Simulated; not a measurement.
## InSe (R3m): given cell or relaxed cell?

Wanted: the change of the gap of InSe (R3m) on relaxing cell and ions.

Program: an electronic-structure code. Level of theory: r2SCAN, HSE06 and G0W0, plane waves, PAW. Results are calculated unless marked as measured.

The database entry behind the starting cell differs from later determinations by our own check (c about 1.5 % long), so it need not match the best structure at ambient conditions.

## (1) Starting point

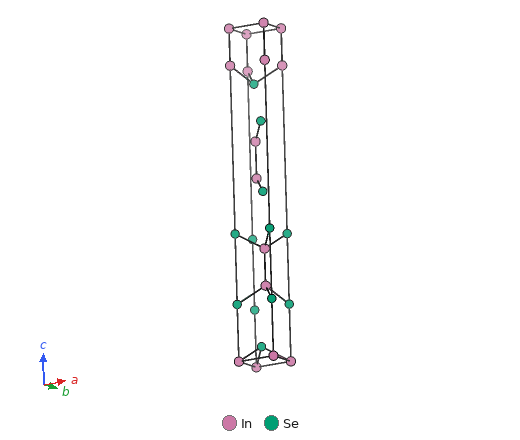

The starting structure, seen from a free direction (indium pink, selenium teal). This picture shows the conventional cell, with its axes. Bonds to atoms that aren't drawn are left out. Some periodic images of atoms are drawn too.

The cell and positions come from the Crystallography Open Database and are kept as given unless a step says otherwise. The default PAW set here is soft_2. Its files were made with PBE.

## (2) r2SCAN bands at the given cell

The cheap functional maps the bands first; the places of the edges decide which points the dearer methods must see.

This step: DFT, r2SCAN, plane waves, PAW.

File input.yaml:

```yaml
crystal:
  lattice:
    - [2.0, 1.1547005384, 8.44]
    - [-2.0, 1.1547005384, 8.44]
    - [0.0, -2.3094010768, 8.44]
  atoms:
    - { symbol: In, position: [0.0, 0.0, 0.0] }
    - { symbol: In, position: [0.1114, 0.1114, 0.1114] }
    - { symbol: Se, position: [0.6165, 0.6165, 0.6165] }
    - { symbol: Se, position: [0.8281, 0.8281, 0.8281] }
kpoints:
  mp_grid: { grid: [6, 6, 6] }
  band_path:
    path:
      - [[0.0, 0.0, 0.0], [-0.5, -0.5, -0.5], [-0.5, -0.17914517, -0.82085483]]
      - [[-0.17914517, 0.17914517, -0.5], [0.0, 0.0, -0.5], [0.0, 0.0, 0.0], [0.0, 0.33957259, -0.33957259]]
      - [[-0.33957259, 0.0, -0.66042741], [-0.5, 0.0, -0.5], [0.0, 0.0, 0.0]]
    npoints: 10
hamiltonian:
  xc: r2scan
scf:
  occupations: { method: fermi_dirac, width: 0.02 }
  n_extra_bands: 5
output:
  eigenvalues: true
  write_density: true
  write_potential: true
  elf: true
  volumetric_format: npy
```

On the command line:

```
dft run input.yaml --threads 3 --pin off --max-ram 92160MiB --backend cuda --events-out ev --progress --plain --runs-dir out --devices 1 --max-vram 13GiB
```

Numbers of over 12 decimals in the logs are rounded to 6 here.

Output:

```text
basis.fft_grid_basis auto: the FFT boxes are laid along the combinations [[1, -1, 0], [0, 1, 0], [0, -1, 1]] of the cell's own vectors, 4.000, 8.750 and 4.000 Å long. The dense box has 30×64×30 points. Along the cell's own vectors, as sized, it would have 64×64×64, 4.55 times as many. Of the 6 symmetry operations that the crystal satisfies within crystal.symmetry.tolerance (time reversal apart; of a slab, those that  [...]
scf.n_extra_bands = 5 over 29 filled bands (N_el = 58.0): the run solves 34 bands
GPUs: using 1 of 1 available (devices: 1).
Engine: dft, x86_64-unknown-linux-gnu
Pseudopotentials: kind: paw
Pseudopotential: In, paw, valence charge 13, recommended cutoff 500 eV (meta_gga), In.paw
Pseudopotential: Se, paw, valence charge 16, recommended cutoff 500 eV (meta_gga), Se.paw
Functional definition: r2SCAN
  parameter k0 = 0.174
  parameter k1 = 0.065
  parameter a1 = 4.9479
  exchange = r2scan_x(k0 = k0, k1 = k1, a1 = a1)
  correlation = r2scan_c
device memory: the entry about to start is reckoned to put 2.7 GiB on a device that reports 29.4 GiB free (of which the cap on the GPU budget leaves the run 13.0 GiB)
GPU FFT provider: cuFFT
GPU libraries: cuBLAS 13.8.2, cuFFT 12.4.0, cuSOLVER 12.3.4
Crystal: 4 atoms, lattice volume = 116.948 Å³
Basis set: ecut = 500 eV, 2965 PW (Γ), FFT grids on a1−a2, a2, −a2+a3, exchange–correlation on 120×256×120 points (64 copies of the dense FFT grid, shifted against one another)
Bands: 34, of which v1, the nominal top of the filled ones, is band 29 counted from 1 (28 counted from 0)
Symmetry: 6 space group operations
Space group: R3m (ITA 160), of the structure as read, at distance tolerance 4.9e-5 Å
k-points: 32 of 216 (time reversal used)
Non-local potential: In, projectors of the file, l = 0: 2, l = 1: 2, l = 2: 2, l = 3: 2
Non-local potential: Se, projectors of the file, l = 0: 2, l = 1: 2, l = 2: 3, l = 3: 1
PAW form: soft (Blöchl's): semilocal exchange-correlation on the pseudo side does not see the compensation charge
PAW frozen core: In, regenerated for the run's functional (the file was generated under x = pbe(κ = 0.804, μ = 0.219515), c = pbe(β = 0.066725))
PAW frozen core: Se, regenerated for the run's functional (the file was generated under x = pbe(κ = 0.804, μ = 0.219515), c = pbe(β = 0.066725))
PAW one-centre angular grid: In, 590 points (default); XC on 289 of its mesh's 2783 points in the sphere
PAW one-centre angular grid: Se, 590 points (default); XC on 160 Gauss nodes
Initial density: superposition of atomic densities (neutral atoms: chi_scale 0, normalization atom), corrected by the library's trained network
Initial wavefunctions: pseudopotential atomic-orbital guess
GPU buffer pool allocated for 57600 grid points (all kernels)
GPU transforms: local potential and band sums: pruned to the plane-wave sphere, on 30×64×30
Functional: x = r2scan, c = r2scan; τ floored in thin density (d = 2e-4 eV/Å³)
SCF iter   1: F=—  HF=-22182.573568 eV  |F-HF|=—  |Δ(HF+E_count)|=         —  Δρ=5.84e-3  dr2=3.03e-2  dr2_τ=1.59e-2  ethr=1.77e-3  ⟨swp⟩=7.1  Hψ=4961  notcnv=0
preconditioner: auto → Resta (q_TF=auto, 2.427 Å⁻¹)  ε∞=3.2  [insulator: Δε(μ)=0.846 eV  Ē_g=14.315 eV  σ=0.020 eV  W_gap=1.00  n_scr=30 (ndim 8)  ℏωp=21.2 eV  f_vac=0.086  D(μ)=0.00/eV (n_scr^D=0)  ε∞_Penn≈3.2]
SCF iter   2: F=—  HF=-22182.587753 eV  |F-HF|=—  |Δ(HF+E_count)|=   1.42e-2  Δρ=2.57e-3  dr2=5.53e-3  dr2_τ=2.02e-4  ethr=5.22e-5  ⟨swp⟩=3.1  Hψ=2275  notcnv=0
SCF iter   3: F=—  HF=-22182.587977 eV  |F-HF|=—  |Δ(HF+E_count)|=   2.25e-4  Δρ=6.32e-4  dr2=4.33e-4  dr2_τ=1.45e-5  ethr=9.53e-6  ⟨swp⟩=2.0  Hψ=1856  notcnv=0
SCF iter   4: F=—  HF=-22182.588137 eV  |F-HF|=—  |Δ(HF+E_count)|=   1.60e-4  Δρ=1.85e-4  dr2=4.38e-5  dr2_τ=1.53e-6  ethr=7.46e-7  ⟨swp⟩=2.0  Hψ=1978  notcnv=0
SCF iter   5: F=—  HF=-22182.588157 eV  |F-HF|=—  |Δ(HF+E_count)|=   2.01e-5  Δρ=5.26e-5  dr2=5.43e-6  dr2_τ=1.14e-7  ethr=7.54e-8  ⟨swp⟩=2.0  Hψ=1956  notcnv=0
SCF iter   6: F=—  HF=-22182.588158 eV  |F-HF|=—  |Δ(HF+E_count)|=   1.69e-6  Δρ=1.71e-5  dr2=7.04e-7  dr2_τ=1.49e-8  ethr=9.36e-9  ⟨swp⟩=2.0  Hψ=1312  notcnv=0
SCF iter   7: F=-22182.588159 eV  HF=-22182.588159 eV  |F-HF|=2.01e-8  |Δ(HF+E_count)|=   2.80e-7  Δρ=4.93e-6  dr2=3.80e-8  dr2_τ=3.11e-9  ethr=1.72e-10  ⟨swp⟩=4.1  Hψ=3272  notcnv=0
SCF 1 converged in 7 iterations: F = -22182.588159 eV  dr2 = 3.80e-8
[...]
device memory: the entry about to start is reckoned to put 2.3 GiB on a device that reports 33.5 GiB free (of which the cap on the GPU budget leaves the run 13.0 GiB)
NSCF: frozen V_eff on 73 k-points
SCF converged after 7 iterations
Free energy (F): -22182.588159 eV
Harris-Foulkes:  -22182.588159 eV  (|F-HF|=2.01e-8)
Internal energy: -22182.588159 eV  (E = F + TS)
E sigma→0 (E₀):  -22182.588159 eV
Fermi energy:    7.483713 eV
--- Per-component energies (eV) ---
  E_band       = -954.988851
  E_kinetic    = 723.359166
  E_local      = -7923.649321  (includes V_loc(G=0)·N_el)
  E_nonlocal   = -454.860343
  E_hartree    = 3656.146385
  E_xc         = -598.072547
  E_vxc        = -424.260801  (∫ρ·V_xc dr)
  E_paw        = -12219.708830  (= ΣΔE_a)
  E_vpaw       = -213.019458  (= ΣTr[D̂ρ^β])
  E_aug_tail   = -0.000403  (compensation charges beyond the density's cutoff)
  E_vtau       = 25.152276  (kinetic-family band-sum trace: ∫τ·v_τ [+ j·A + Jᵃ·Aᵃ] dr)
  E_ewald      = -5364.203816
  E_core_change = -1.598449  (= ΣΔE_core)
  E_smearing   = -0.000000  (= −TS)
  E_closure    = -0.000000  (closes the sum)
  Σ components = -22182.588159   (vs F -22182.588159, Δ=0.00e0)
--- Band table (eV; the first three rows and the last of 32) ---
  k-point 0: bands = [... 25 lower, 5.6815, 5.6815, 5.7746, 5.7746, 9.1061, 9.6370, 11.7993, 11.7993, ... 1 higher]
  k-point 1: bands = [... 25 lower, 5.1352, 5.3546, 5.4886, 5.9777, 9.5446, 10.1889, 11.2051, 12.0308, ... 1 higher]
  k-point 2: bands = [... 25 lower, 4.8392, 4.8743, 4.9640, 5.8225, 8.8927, 9.4367, 11.2040, 11.6920, ... 1 higher]
  k-point 31: bands = [... 25 lower, 5.6113, 5.8510, 5.8510, 7.0503, 7.9172, 9.6821, 11.7170, 11.7170, ... 1 higher]
```

Run time: 7.2 s. Hardware: 1 × NVIDIA H100 80GB HBM3 (shared by 6 runs) with 3 threads of AMD EPYC 7R13 (Zen 3), shared host; peak memory 1.1 GiB.

Numbers from this step:

| Item | Value |
| --- | --- |
| filled bands | 29 |
| gap | 0.8669 eV |
| valence top at | T |
| conduction bottom at | T |
| least direct gap | 0.8669 eV |

The gap is direct, at (-0.500, -0.500, -0.500).

## (3) The relaxed cell

Cell and ions were relaxed with r2SCAN; that run is not shown. It left this cell:

Symmetry: R3m, No. 160, trigonal system. The conventional cell has a = 4.045 Å, b = 4.045 Å, c = 26.026 Å, α = 90.00°, β = 90.00°, γ = 120.00°. Nearest to In lie 3 Se at 2.65 Å and 1 In at 2.80 Å. Se has 3 In at 2.65 Å nearest. Se has 3 In at 2.65 Å nearest. Farther neighbours and most contacts between anions are not listed.

## (4) r2SCAN at the relaxed cell

The cell differs from the one that the last finished run ended in (a 8.750 → 8.984 Å, b 8.750 → 8.984 Å, c 8.750 → 8.984 Å, α 26.4 → 26.0°, β 26.4 → 26.0°, γ 26.4 → 26.0°).

input.yaml, the sections that differ from step 2:

```yaml
crystal:
  lattice:
    - [2.0226939489, 1.1678028959, 8.6753663228]
    - [-2.0226939489, 1.1678028959, 8.6753663228]
    - [0.0, -2.3356057918, 8.6753663228]
  atoms:
    - { symbol: In, position: [0.0019069871, 0.0019069871, 0.0019069871] }
    - { symbol: In, position: [0.1094202754, 0.1094202754, 0.1094202754] }
    - { symbol: Se, position: [0.6202888209, 0.6202888209, 0.6202888209] }
    - { symbol: Se, position: [0.8243839166, 0.8243839166, 0.8243839166] }
# kpoints, hamiltonian, scf, output: as in step 2
```

Output:

```text
[...]
GPUs: using 1 of 1 available (devices: 1).
[...]
GPU FFT provider: cuFFT
GPU libraries: cuBLAS 13.8.2, cuFFT 12.4.0, cuSOLVER 12.3.4
Crystal: 4 atoms, lattice volume = 122.953 Å³
Basis set: ecut = 500 eV, 3175 PW (Γ), FFT grids on a1−a2, a2, −a2+a3, exchange–correlation on 120×288×120 points (64 copies of the dense FFT grid, shifted against one another)
[...]
--- Band table (eV; the first three rows and the last of 32) ---
  k-point 0: bands = [... 25 lower, 5.0756, 5.0935, 5.0935, 5.0977, 8.2030, 8.8958, 11.0293, 11.0293, ... 1 higher]
  k-point 1: bands = [... 25 lower, 4.4638, 4.7618, 4.8180, 5.4404, 8.7826, 9.4558, 10.4404, 11.2667, ... 1 higher]
  k-point 2: bands = [... 25 lower, 4.2303, 4.2665, 4.3120, 5.2458, 8.2858, 8.7523, 10.6602, 10.9885, ... 1 higher]
  k-point 31: bands = [... 25 lower, 4.9985, 5.1747, 5.1747, 6.3314, 7.2393, 8.9289, 10.9767, 10.9767, ... 1 higher]
[key lines of the parts left out:]
SCF converged after 7 iterations
Free energy (F): -22182.612076 eV
Fermi energy:    6.785348 eV
```

It took 8.7 s on 1 × NVIDIA H100 80GB HBM3 (shared by 6 runs) with 3 threads; peak memory 1.1 GiB.

Numbers from this step:

```
gap                  : 0.9079 eV
valence top at       : T
conduction bottom at : T
least direct gap     : 0.9079 eV
```

The gap is direct, at (-0.500, -0.500, -0.500).

## (5) HSE06 at the relaxed cell

The screened hybrid is the usual rung above semilocal functionals: a quarter of exact exchange, cut off beyond a few ångström.

This step: DFT, HSE06, plane waves, PAW.

input.yaml, the sections that differ from step 4:

```yaml
kpoints:
  mp_grid: { grid: [4, 4, 4] }
  band_path:
    path:
      - [0.0, 0.0, 0.0]
      - [-0.5, -0.5, -0.5]
      - [-0.5, -0.17914517, -0.82085483]
      - [-0.17914517, 0.17914517, -0.5]
      - [0.0, 0.0, -0.5]
      - [0.0, 0.33957259, -0.33957259]
      - [-0.33957259, 0.0, -0.66042741]
      - [-0.5, 0.0, -0.5]
    npoints: 1
hamiltonian:
  xc: hse06
scf:
  occupations: { method: fixed }
  n_extra_bands: 5
# crystal, output: as in step 4
```

Output:

```text
[...]
GPUs: using 1 of 1 available (devices: 1).
[...]
davidson cushion auto → on  (no smearing: the cushion is to keep the highest requested band from converging to the state above it; pin scf.eigensolver.cushion to override)
[...]
GPU FFT provider: cuFFT
GPU libraries: cuBLAS 13.8.2, cuFFT 12.4.0, cuSOLVER 12.3.4
Crystal: 4 atoms, lattice volume = 122.953 Å³
Basis set: ecut = 420 eV, 2411 PW (Γ), FFT grids on a1−a2, a2, −a2+a3
[...]
Fermi energy:    6.154817 eV
[...]
--- Band table (eV; the first three rows and the last of 13) ---
  k-point 0: bands = [... 25 lower, 4.8228, 4.8418, 4.8418, 4.8676, 8.4107, 9.0080, 11.3440, 11.3440, ... 1 higher]
  k-point 1: bands = [... 25 lower, 3.9499, 4.2107, 4.2706, 5.2353, 8.9329, 9.1627, 11.1303, 11.2552, ... 1 higher]
  k-point 2: bands = [... 25 lower, 3.7461, 3.7597, 3.7834, 4.4714, 8.1460, 8.8632, 10.6641, 10.9354, ... 1 higher]
  k-point 12: bands = [... 25 lower, 4.7414, 4.9274, 4.9274, 6.1548, 7.3843, 9.0716, 11.2855, 11.2855, ... 1 higher]
[key lines of the parts left out:]
Free energy (F): -22146.896568 eV
```

Elapsed: 30 s, on 1 × NVIDIA H100 80GB HBM3 (shared by 6 runs) with 3 threads; peak memory 1.7 GiB; 48 s of CPU time.

Numbers from this step:

```yaml
gap: 1.230 eV
valence_top_at: T
conduction_bottom_at: T
least_direct_gap: 1.230 eV
```

The gap stands +0.32 eV against r2SCAN.

## (6) G0W0 at the relaxed cell

G0W0 replaces the xc potential by the self-energy, built once from these orbitals. Only a window of levels is corrected, while the sums run over the empty bands that the input names.

This step: G0W0 on r2SCAN, plane waves, PAW.

File input.yaml:

```yaml
crystal:
  lattice:
    - [2.0226939489, 1.1678028959, 8.6753663228]
    - [-2.0226939489, 1.1678028959, 8.6753663228]
    - [0.0, -2.3356057918, 8.6753663228]
  atoms:
    - { symbol: In, position: [0.0019069871, 0.0019069871, 0.0019069871] }
    - { symbol: In, position: [0.1094202754, 0.1094202754, 0.1094202754] }
    - { symbol: Se, position: [0.6202888209, 0.6202888209, 0.6202888209] }
    - { symbol: Se, position: [0.8243839166, 0.8243839166, 0.8243839166] }
kpoints:
  mp_grid: { grid: [4, 4, 4] }
hamiltonian:
  xc: r2scan
scf:
  occupations: { method: fixed }
gw:
  n_empty_bands: 367
  ecut_chi: 120
  qp_bands: [v2, c2]
  qp_kpoints: band_edges
  screening: { model: contour_deformation }
```

Output:

```text
GPUs: using 1 of 1 available (devices: 1).
[...]
GPU FFT provider: cuFFT
GPU libraries: cuBLAS 13.8.2, cuFFT 12.4.0, cuSOLVER 12.3.4
Crystal: 4 atoms, lattice volume = 122.953 Å³
Basis set: ecut = 500 eV, 3175 PW (Γ), exchange–correlation on 288×288×288 points (64 copies of the dense FFT grid, shifted against one another)
Bands: 35, of which v1, the nominal top of the filled ones, is band 29 counted from 1 (28 counted from 0)
[...]
1    31      8.9116    -9.6744    -3.7607   -13.7075  0.7852     9.1849     9.1840  root
[...]
12    28      5.1905   -18.2055     1.7206   -16.0577  0.7634     4.7612     4.7632  root
    12    29      6.3425   -16.3385     0.8873   -15.0387  0.7783     5.9299     5.9301  root
    12    30      7.2475    -9.9422    -3.2428   -13.3219  0.8038     7.3844     7.3844  root
    12    31      8.9367    -7.9218    -3.9312   -11.9994  0.7971     9.0833     9.0830  root
[key lines of the parts left out:]
SCF converged after 7 iterations
Free energy (F): -22182.552611 eV
Fermi energy:    6.342538 eV
```

Elapsed: 47 s, on 1 × NVIDIA H100 80GB HBM3 (shared by 6 runs) with 3 threads; peak memory 2.7 GiB; 83 s of CPU time.

Numbers from this step:

```
bands summed                                 : 396
RPA ε∞ on this mesh (eigenvalues)            : 7.696, 7.696, 7.980
plane waves in the screening matrix          : 381
G0W0 gap on the mesh                         : 1.454 eV
k of the valence top                         : -0.5, -0.5, -0.5
k of the conduction bottom                   : -0.5, -0.5, -0.5
starting gap on the mesh                     : 0.9050 eV
least direct G0W0 gap on the computed points : 1.454 eV
```

The gap on the mesh goes from 0.90 eV to 1.45 eV, a correction of +0.55 eV. Between the two edge states, bare exchange in place of the xc potential would open the gap by 4.68 eV, and correlation takes back 4.13 eV.

## (7) G0W0 at the given cell

File input.yaml:

```yaml
crystal:
  lattice:
    - [2.0, 1.1547005384, 8.44]
    - [-2.0, 1.1547005384, 8.44]
    - [0.0, -2.3094010768, 8.44]
  atoms:
    - { symbol: In, position: [0.0, 0.0, 0.0] }
    - { symbol: In, position: [0.1114, 0.1114, 0.1114] }
    - { symbol: Se, position: [0.6165, 0.6165, 0.6165] }
    - { symbol: Se, position: [0.8281, 0.8281, 0.8281] }
kpoints:
  mp_grid: { grid: [4, 4, 4] }
hamiltonian:
  xc: r2scan
scf:
  occupations: { method: fixed }
gw:
  n_empty_bands: 349
  ecut_chi: 120
  qp_bands: [v2, c2]
  qp_kpoints: band_edges
  screening: { model: contour_deformation }
```

Output:

```text
GPUs: using 1 of 1 available (devices: 1).
[...]
GPU FFT provider: cuFFT
GPU libraries: cuBLAS 13.8.2, cuFFT 12.4.0, cuSOLVER 12.3.4
Crystal: 4 atoms, lattice volume = 116.948 Å³
Basis set: ecut = 500 eV, 2965 PW (Γ), exchange–correlation on 256×256×256 points (64 copies of the dense FFT grid, shifted against one another)
Bands: 35, of which v1, the nominal top of the filled ones, is band 29 counted from 1 (28 counted from 0)
[...]
2    31      9.3540    -9.6547    -3.7942   -13.6887  0.7838     9.5950     9.5938  root
[...]
12    28      5.8666   -18.3293     1.7385   -16.1895  0.7635     5.4622     5.4653  root
    12    29      7.0613   -16.3134     0.8499   -15.0772  0.7786     6.6735     6.6751  root
    12    30      7.9252   -10.1624    -3.3090   -13.6002  0.8012     8.0541     8.0540  root
    12    31      9.6901    -8.0609    -4.0084   -12.2070  0.7941     9.8280     9.8277  root
[key lines of the parts left out:]
SCF converged after 7 iterations
Free energy (F): -22182.526813 eV
Fermi energy:    7.061300 eV
```

Run time: 59 s. Hardware: 1 × NVIDIA H100 80GB HBM3 (shared by 6 runs) with 3 threads; peak memory 2.3 GiB.

This step gave:

| Property | Result |
| --- | --- |
| bands summed | 378 |
| RPA ε∞ on this mesh (eigenvalues) | 7.956, 7.956, 10.49 |
| plane waves in the screening matrix | 363 |
| G0W0 gap on the mesh | 1.379 eV |
| k of the valence top | -0.5, -0.5, -0.5 |
| k of the conduction bottom | -0.5, -0.5, -0.5 |
| starting gap on the mesh | 0.8639 eV |
| least direct G0W0 gap on the computed points | 1.379 eV |

The gap on the mesh goes from 0.86 eV to 1.38 eV, a correction of +0.52 eV. Between the two edge states, bare exchange in place of the xc potential would open the gap by 4.67 eV, and correlation takes back 4.16 eV.

## (8) Together

G0W0 rows are gaps on the mesh, lowered by the amount that the mesh misses the start's edges, a rough step that assumes the same correction there.

| level | given cell (eV) | relaxed cell (eV) | change (eV) |
| --- | --- | --- | --- |
| r2SCAN | 0.87 | 0.91 | +0.04 |
| HSE06 | - | 1.23 | - |
| G0W0@r2SCAN | 1.38 | 1.45 | +0.08 |

## (9) Results

```json
{
  "volume change": "+5.1 %",
  "r2SCAN, given cell": "0.87 eV",
  "r2SCAN, relaxed cell": "0.91 eV",
  "HSE06, relaxed cell": "1.23 eV",
  "G0W0@r2SCAN, relaxed cell": "1.45 eV",
  "G0W0@r2SCAN, given cell": "1.38 eV",
  "known limits": "not at the basis limit; no spin-orbit coupling"
}
```

What this shows: Relaxation changes the volume by +5.1 % and the gap by +0.04 eV (r2SCAN) and +0.08 eV (G0W0@r2SCAN). Bands and cutoff are finite, so the gap is not at the basis limit. The miss can reach some tenths of an eV and take either sign; the mesh is an error of its own. The many-body steps are scalar-relativistic: spin-orbit coupling is not in them.

[Paths, hosts, dates, memory and timing lines, banners, echoed tables and standing remarks are left out of the program output.]

[Logs are printed without paths, hosts, clocks, repeated set-up lines and the standing remarks that a program may print on its own settings, such as how far it seeks lower states.]

[Runs of the session that timed out or met a known fault of the program may be left out.]

[Cells called generated may have been cut or substituted from an entry of the Crystallography Open Database or the Materials Project.]

[Hosts, paths, dates, database ids (printed as entryN), source tags and the programs' standing remarks are cut or masked in the printed files.]
